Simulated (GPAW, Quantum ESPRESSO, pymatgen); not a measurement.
# GaCo: a ladder of relaxations against experiment

The experiment: a structure determination of GaCo (Zeitschrift fuer Metallkunde 73 311 1982; from the Crystallography Open Database) gives coordinates of symmetry Pm-3m and, in the standard setting, a = 2.8831 Å; the temperature isn't stated. Of 1 other database entry left by a screen for date, conditions and known doubts (one for each paper, copies merged, outliers from papers on other subjects dropped), 1 agrees within 0.3 % on the edges; its volume differs by -0.5 %. The runs start from another database entry of the same phase, one of these (a = 2.8780 Å). The calculations give a static lattice, without the thermal and zero-point expansion that the measured cell holds, so a cell somewhat smaller than measured can be the better one. The base settings aren't converged: a higher cutoff moves the PBE volume by +0.4 %. How near does each level of theory come, and at what cost?

Method: plane-wave DFT, scalar-relativistic, without spin-orbit coupling; levels PBE, LDA, rVV10, rev-vdW-DF2 and PBE-D3(BJ), program as each step says, in Quantum ESPRESSO 7.5.

## 1. The structure

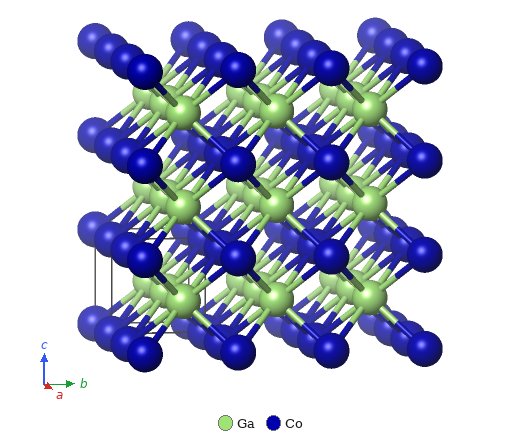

The cell as given, slightly off an axis (gallium green, cobalt blue). 3×3×3 cells are drawn. Some periodic images of atoms are drawn too.

Structure file:

```cif
data_structure
_symmetry_space_group_name_H-M 'Pm-3m'
_symmetry_Int_Tables_number 221
_cell_length_a 2.8780
_cell_length_b 2.8780
_cell_length_c 2.8780
_cell_angle_alpha 90.000
_cell_angle_beta 90.000
_cell_angle_gamma 90.000
_cell_volume 23.84
loop_
_atom_site_label
_atom_site_type_symbol
_atom_site_symmetry_multiplicity
_atom_site_Wyckoff_symbol
_atom_site_fract_x
_atom_site_fract_y
_atom_site_fract_z
_atom_site_occupancy
Ga1 Ga 1 b 0.50000 0.50000 0.50000 1
Co1 Co 1 a 0.00000 0.00000 0.00000 1
```

## 2. PBE, the base run (Quantum ESPRESSO, GBRV 1.5 ultrasoft)

The work starts with PBE at the base settings of this series. The cutoff is 544 eV.

Input file pw.in:

```
&control
  calculation = 'vc-relax'
  pseudo_dir = './'
  outdir = './tmp'
  disk_io = 'none'
  tstress = .true.
  tprnfor = .true.
  forc_conv_thr = 3.89e-04
  etot_conv_thr = 1.0e-4
  nstep = 60
/
&system
  ibrav = 0
  nat = 2
  ntyp = 2
  ecutwfc = 40
  ecutrho = 240
  occupations = 'smearing'
  smearing = 'fd'
  degauss = 0.00367
  nspin = 2
  starting_magnetization(2) = 0.40
/
&electrons
  conv_thr = 1.0e-08
  mixing_beta = 0.4
  electron_maxstep = 120
/
&ions
/
&cell
  press_conv_thr = 0.15
/
ATOMIC_SPECIES
  Ga 69.723 ga_pbe_v1.4.uspp.F.UPF
  Co 58.933 co_pbe_v1.2.uspp.F.UPF
CELL_PARAMETERS angstrom
  2.87800000 0.00000000 0.00000000
  0.00000000 2.87800000 0.00000000
  0.00000000 0.00000000 2.87800000
ATOMIC_POSITIONS crystal
  Ga 0.50000000 0.50000000 0.50000000
  Co 0.00000000 0.00000000 0.00000000
K_POINTS automatic
  11 11 11 0 0 0
```

The run is started by

```console
> OMP_NUM_THREADS=1 mpirun -n 4 pw.x -nk 4 -in pw.in > pw.x.log
```

What it wrote:

```text
Program PWSCF v.7.5 starts

     This program is part of the open-source Quantum ESPRESSO suite
     for quantum simulation of materials; please cite
         "P. Giannozzi et al., J. Phys.:Condens. Matter 21 395502 (2009);
         "P. Giannozzi et al., J. Phys.:Condens. Matter 29 465901 (2017);
         "P. Giannozzi et al., J. Chem. Phys. 152 154105 (2020);
          URL
     in publications or presentations arising from this work. More details at

     Parallel version (MPI & OpenMP), running on       4 processor cores
     Number of MPI processes:                 4
     Threads/MPI process:                     1

     MPI processes distributed on     1 nodes
     361957 MiB available memory on the printing compute node when the environment starts

     Current dimensions of program PWSCF are:
     Max number of different atomic species (ntypx) = 10
     Max number of k-points (npk) =  40000
     Max angular momentum in pseudopotentials (lmaxx) =  4
     Message from routine setup:
     using ibrav=0 with symmetry is DISCOURAGED, use correct ibrav instead

     K-points division:     npool     =       4
     Subspace diagonalization in iterative solution of the eigenvalue problem:
     a serial algorithm will be used

     G-vector sticks info
     --------------------
     sticks:   dense  smooth     PW     G-vecs:    dense   smooth      PW
     Sum         561     373    121                10059     5449    1021

     Using Slab Decomposition

     bravais-lattice index     =            0
     lattice parameter (alat)  =       5.4386  a.u.
     unit-cell volume          =     160.8677 (a.u.)^3
     number of atoms/cell      =            2
     number of atomic types    =            2
     number of electrons       =        36.00
     number of Kohn-Sham states=           22
     kinetic-energy cutoff     =      40.0000  Ry
     charge density cutoff     =     240.0000  Ry
     scf convergence threshold =      1.0E-08
     mixing beta               =       0.4000
     number of iterations used =            8  plain     mixing
     energy convergence thresh.=      1.0E-04
     force convergence thresh. =      3.9E-04
     press convergence thresh. =      1.5E-01
     Exchange-correlation= SLA  PW   PBE  PBE
                           (   1   4   3   4   0   0   0)
     nstep                     =           60

     celldm(1)=   5.438632  celldm(2)=   0.000000  celldm(3)=   0.000000
     celldm(4)=   0.000000  celldm(5)=   0.000000  celldm(6)=   0.000000

     crystal axes: (cart. coord. in units of alat)
               a(1) = (   1.000000   0.000000   0.000000 )
               a(2) = (   0.000000   1.000000   0.000000 )
               a(3) = (   0.000000   0.000000   1.000000 )

     reciprocal axes: (cart. coord. in units 2 pi/alat)
               b(1) = (  1.000000  0.000000  0.000000 )
               b(2) = (  0.000000  1.000000  0.000000 )
               b(3) = (  0.000000  0.000000  1.000000 )

     PseudoPot. # 1 for Ga read from file:
     ./ga_pbe_v1.4.uspp.F.UPF
     Pseudo is Ultrasoft + core correction, Zval = 19.0
     Generated by new atomic code, or converted to UPF format
     Using radial grid of  871 points,  6 beta functions with:
                l(1) =   0
                l(2) =   0
                l(3) =   1
                l(4) =   1
                l(5) =   2
                l(6) =   2
     Q(r) pseudized with  8 coefficients,  rinner =    1.250   1.250   1.250
                                                       1.250   1.250

     PseudoPot. # 2 for Co read from file:
     ./co_pbe_v1.2.uspp.F.UPF
     Pseudo is Ultrasoft + core correction, Zval = 17.0
     Generated by new atomic code, or converted to UPF format
     Using radial grid of  863 points,  6 beta functions with:
                l(1) =   0
                l(2) =   0
                l(3) =   1
                l(4) =   1
[...]
Q(r) pseudized with  8 coefficients,  rinner =    1.200   1.200   1.200
                                                       1.200   1.200

     atomic species   valence    mass     pseudopotential
     Ga               19.00    69.72300     Ga( 1.00)
     Co               17.00    58.93300     Co( 1.00)

     Starting magnetic structure
     atomic species   magnetization
     Ga              0.000
     Co              0.400

     48 Sym. Ops., with inversion, found

   Cartesian axes

     site n.     atom                  positions (alat units)
         1        Ga     tau(   1) = (   0.5000000   0.5000000   0.5000000  )
         2        Co     tau(   2) = (   0.0000000   0.0000000   0.0000000  )

     number of k points=    56  Fermi-Dirac smearing, width (Ry)=  0.0037
     [... k-point list left out ...]

     Dense  grid:    10059 G-vectors     FFT dimensions: (  27,  27,  27)

     Smooth grid:     5449 G-vectors     FFT dimensions: (  24,  24,  24)

     Estimated max dynamical RAM per process >      29.55 MB

     Estimated total dynamical RAM >     103.47 MB

     Check: negative core charge=   -0.000017
     Generating pointlists ...
     new r_m :   0.3572 (alat units)  1.9429 (a.u.) for type    1
     new r_m :   0.3572 (alat units)  1.9429 (a.u.) for type    2

[...]
Generated by new atomic code, or converted to UPF format
     Using radial grid of  871 points,  6 beta functions with:
[...]
Q(r) pseudized with  8 coefficients,  rinner =    1.250   1.250   1.250
                                                       1.250   1.250

     PseudoPot. # 2 for Co read from file:
     ./co_pbe_v1.2.uspp.F.UPF
     Pseudo is Ultrasoft + core correction, Zval = 17.0
     Generated by new atomic code, or converted to UPF format
     Using radial grid of  863 points,  6 beta functions with:
[...]
l(2) =   0
                l(3) =   1
                l(4) =   1
                l(5) =   2
                l(6) =   2
     Q(r) pseudized with  8 coefficients,  rinner =    1.200   1.200   1.200
                                                       1.200   1.200

     atomic species   valence    mass     pseudopotential
     Ga               19.00    69.72300     Ga( 1.00)
     Co               17.00    58.93300     Co( 1.00)

     Starting magnetic structure
     atomic species   magnetization
     Ga              0.000
     Co             -0.000

     48 Sym. Ops., with inversion, found

   Cartesian axes

     site n.     atom                  positions (alat units)
         1        Ga     tau(   1) = (   0.4999051   0.4999051   0.4999051  )
         2        Co     tau(   2) = (   0.0000000   0.0000000   0.0000000  )

     number of k points=    56  Fermi-Dirac smearing, width (Ry)=  0.0037
     [... k-point list left out ...]

     Dense  grid:    10059 G-vectors     FFT dimensions: (  27,  27,  27)

     Smooth grid:     5449 G-vectors     FFT dimensions: (  24,  24,  24)

     Estimated max dynamical RAM per process >      29.70 MB

     Estimated total dynamical RAM >     104.08 MB

     Check: negative core charge=   -0.000017
     Generating pointlists ...

     Initial potential from superposition of free atoms

     starting charge      34.0000, renormalised to      36.0000
     Starting wfcs are   25 randomized atomic wfcs

[...]
per-process dynamical memory:    36.3 Mb

     Self-consistent Calculation

[...]
c_bands:  1 eigenvalues not converged
     c_bands:  1 eigenvalues not converged
     c_bands:  1 eigenvalues not converged
     c_bands:  1 eigenvalues not converged
     c_bands:  1 eigenvalues not converged
[...]
total energy              =    -713.86417357 Ry
[...]
iteration #  9     ecut=    40.00 Ry     beta= 0.40
     Davidson diagonalization with overlap
     ethr =  2.45E-08,  avg # of iterations =  4.1

     total cpu time spent up to now is       22.0 secs

     total energy              =    -713.86417677 Ry
     estimated scf accuracy    <       0.00000048 Ry

     total magnetization       =    -0.00 Bohr mag/cell
     absolute magnetization    =     0.00 Bohr mag/cell

     iteration # 10     ecut=    40.00 Ry     beta= 0.40
     Davidson diagonalization with overlap
     ethr =  1.34E-09,  avg # of iterations =  1.3

     total cpu time spent up to now is       22.4 secs

     total energy              =    -713.86417667 Ry
     estimated scf accuracy    <       0.00000044 Ry

     total magnetization       =    -0.00 Bohr mag/cell
     absolute magnetization    =     0.00 Bohr mag/cell

     iteration # 11     ecut=    40.00 Ry     beta= 0.40
     Davidson diagonalization with overlap
     ethr =  1.22E-09,  avg # of iterations =  2.1

     total cpu time spent up to now is       22.9 secs

     total energy              =    -713.86417673 Ry
     estimated scf accuracy    <          1.4E-09 Ry

     total magnetization       =    -0.00 Bohr mag/cell
     absolute magnetization    =     0.00 Bohr mag/cell

     iteration # 12     ecut=    40.00 Ry     beta= 0.40
     Davidson diagonalization with overlap
     ethr =  3.75E-12,  avg # of iterations =  2.7

     total cpu time spent up to now is       23.5 secs

     total energy              =    -713.86417673 Ry
     estimated scf accuracy    <          2.0E-10 Ry

     total magnetization       =    -0.00 Bohr mag/cell
     absolute magnetization    =     0.00 Bohr mag/cell

     iteration # 13     ecut=    40.00 Ry     beta= 0.40
     Davidson diagonalization with overlap
     ethr =  5.53E-13,  avg # of iterations =  2.1

     Magnetic moment per site  (integrated on atomic sphere of radius R)
     atom   1 (R=0.357)  charge= 17.2166  magn=  0.0000
     atom   2 (R=0.357)  charge= 15.6960  magn= -0.0001

     total cpu time spent up to now is       24.0 secs

     End of self-consistent calculation
     [... eigenvalues left out ...]
     the Fermi energy is    17.9610 ev

!    total energy              =    -713.86417673 Ry
     estimated scf accuracy    <          5.7E-11 Ry
     smearing contrib. (-TS)   =      -0.00075441 Ry
     internal energy E=F+TS    =    -713.86342231 Ry

     The total energy is F=E-TS. E is the sum of the following terms:
     one-electron contribution =    -442.83660389 Ry
     hartree contribution      =     244.81750612 Ry
     xc contribution           =     -81.40737584 Ry
     ewald contribution        =    -434.43694870 Ry

     total magnetization       =    -0.00 Bohr mag/cell
     absolute magnetization    =     0.00 Bohr mag/cell

     convergence has been achieved in  13 iterations

     Forces acting on atoms (cartesian axes, Ry/au):

     atom    1 type  1   force =     0.00000000    0.00000000    0.00000000
     atom    2 type  2   force =     0.00000000    0.00000000    0.00000000

     Total force =     0.000000     Total SCF correction =     0.000000

     Computing stress (Cartesian axis) and pressure

          total   stress  (Ry/bohr**3)                   (kbar)     P=        0.20
   0.00000137   0.00000000   0.00000000            0.20        0.00        0.00
   0.00000000   0.00000137   0.00000000            0.00        0.20        0.00
   0.00000000   0.00000000   0.00000137            0.00        0.00        0.20

     Message from routine punch:
     Nothing written, as per user request (disk_io='none')

     [... timings left out ...]
=------------------------------------------------------------------------------=
   JOB DONE.
=------------------------------------------------------------------------------=
```

The job ended after 25 s (4 MPI ranks of Arm Neoverse V2, shared host; peak memory 0.28 GiB).

Little changed from the start: no atom moved by 0.005 Å and no cell edge by 0.1 %.

Quantum ESPRESSO ends a cell relaxation with one calculation on a basis chosen anew, whose energy isn't comparable with those of the walk. The program keeps the symmetry of the start, so no distortion to lower symmetry was tested.

Conventional cell: a = 2.8775 Å (-0.20 %); volume 11.912 Å³ an atom; the starting moments died out.

PBE: volume error -0.6 %.

## 3. LDA

The local density approximation comes next; it usually gives cells that are too small.

Changes to pw.in since step 2:

```diff
@@ -34,4 +34,4 @@
 ATOMIC_SPECIES
-  Ga 69.723 ga_pbe_v1.4.uspp.F.UPF
-  Co 58.933 co_pbe_v1.2.uspp.F.UPF
+  Ga 69.723 ga_lda_v1.4.uspp.F.UPF
+  Co 58.933 co_lda_v1.2.uspp.F.UPF
 CELL_PARAMETERS angstrom
```

What it wrote:

```text
[banner, memory and clock lines left out]
Program PWSCF v.7.5 starts

          URL

     Message from routine setup:
     using ibrav=0 with symmetry is DISCOURAGED, use correct ibrav instead

     G-vector sticks info

     bravais-lattice index     =            0
     lattice parameter (alat)  =       5.4386  a.u.
     unit-cell volume          =     160.8677 (a.u.)^3
     number of atoms/cell      =            2
[...]
Computing stress (Cartesian axis) and pressure

          total   stress  (Ry/bohr**3)                   (kbar)     P=        2.38
[...]
0.00000000   0.00001615   0.00000000            0.00        2.38        0.00
   0.00000000   0.00000000   0.00001615            0.00        0.00        2.38

     Message from routine punch:
     Nothing written, as per user request (disk_io='none')

     [... timings left out ...]
[key lines of the parts left out:]
!    total energy              =    -713.36705903 Ry
total magnetization       =     0.00 Bohr mag/cell
the Fermi energy is    19.2390 ev
convergence has been achieved in  13 iterations
```

Run time: 31 s. Hardware: 4 MPI ranks; peak memory 0.27 GiB; 2 min of CPU time.

Conventional cell: a = 2.8060 Å (-2.67 %); volume 11.046 Å³ an atom; the starting moments died out.

LDA: volume error -7.8 %, against -0.6 % for PBE; the final pressure is +0.24 GPa.

The run started with spin, lost its moment and ended off zero pressure; the cause wasn't traced, so it is left out of the comparison.

## 4. PBE, fixed cell

Holding the starting cell shows how hard the functional pushes on it.

Changes to pw.in since step 3:

```diff
@@ -1,3 +1,3 @@
 &control
-  calculation = 'vc-relax'
+  calculation = 'relax'
   pseudo_dir = './'
@@ -30,8 +30,5 @@
 /
-&cell
-  press_conv_thr = 0.15
-/
 ATOMIC_SPECIES
-  Ga 69.723 ga_lda_v1.4.uspp.F.UPF
-  Co 58.933 co_lda_v1.2.uspp.F.UPF
+  Ga 69.723 ga_pbe_v1.4.uspp.F.UPF
+  Co 58.933 co_pbe_v1.2.uspp.F.UPF
 CELL_PARAMETERS angstrom
```

What it wrote:

```text
[banner, memory and clock lines left out]
Program PWSCF v.7.5 starts

          URL

     Message from routine setup:
     using ibrav=0 with symmetry is DISCOURAGED, use correct ibrav instead

     G-vector sticks info

     bravais-lattice index     =            0
     lattice parameter (alat)  =       5.4386  a.u.
     unit-cell volume          =     160.8677 (a.u.)^3
     number of atoms/cell      =            2
[...]
(criteria: energy <  1.0E-04 Ry, force <  3.9E-04 Ry/Bohr)

     End of BFGS Geometry Optimization

     Final energy             =    -713.8641933425 Ry
Begin final coordinates

ATOMIC_POSITIONS (crystal)
Ga               0.5000000000        0.5000000000        0.5000000000
Co               0.0000000000        0.0000000000        0.0000000000
End final coordinates

     Message from routine punch:
     Nothing written, as per user request (disk_io='none')

     [... timings left out ...]
[key lines of the parts left out:]
!    total energy              =    -713.86419334 Ry
total magnetization       =    -0.00 Bohr mag/cell
the Fermi energy is    17.9487 ev
convergence has been achieved in  17 iterations
```

It took 11 s on 4 MPI ranks; peak memory 0.26 GiB; 42 s of CPU time.

Fixed cell: the pressure is -0.1 GPa.

## 5. rVV10

rVV10 joins a stiff exchange to a nonlocal correlation term; it runs on the PBE potentials.

Changes to pw.in since step 4:

```diff
@@ -1,3 +1,3 @@
 &control
-  calculation = 'relax'
+  calculation = 'vc-relax'
   pseudo_dir = './'
@@ -20,2 +20,3 @@
   degauss = 0.00367
+  input_dft = 'rvv10'
   nspin = 2
@@ -29,2 +30,5 @@
 &ions
+/
+&cell
+  press_conv_thr = 0.15
 /
```

What it wrote:

```text
[banner, memory and clock lines left out]
Program PWSCF v.7.5 starts

          URL

     IMPORTANT: XC functional enforced from input :
     Exchange-correlation= RVV10
                           (   1   4  13   4  26   0   0)
     Any further DFT definition will be discarded
     Please, verify this is what you really want

     Message from routine setup:
[...]
Computing stress (Cartesian axis) and pressure

          total   stress  (Ry/bohr**3)                   (kbar)     P=        0.01
[...]
0.00000000   0.00000009   0.00000000            0.00        0.01        0.00
   0.00000000   0.00000000   0.00000009            0.00        0.00        0.01

     Message from routine punch:
     Nothing written, as per user request (disk_io='none')

     [... timings left out ...]
[key lines of the parts left out:]
!    total energy              =    -714.28388778 Ry
total magnetization       =    -0.00 Bohr mag/cell
the Fermi energy is    17.7054 ev
convergence has been achieved in  16 iterations
```

Run time: 36 s. Hardware: 4 MPI ranks; peak memory 0.32 GiB.

Conventional cell: a = 2.8918 Å (+0.30 %); volume 12.091 Å³ an atom; the starting moments died out.

rVV10: volume error +0.9 %, against -0.6 % for PBE; the edges move by 0.50 % at most.

(Continued in part 2 of 2.)

[Logs are printed without paths, hosts, clocks, repeated set-up lines and the standing remarks that a program may print on its own settings, such as how far it seeks lower states.]

[Hosts, paths, dates, database ids (printed as entryN), source tags and the programs' standing remarks are cut or masked in the printed files.]

[Quantum ESPRESSO's closing line is left out.]
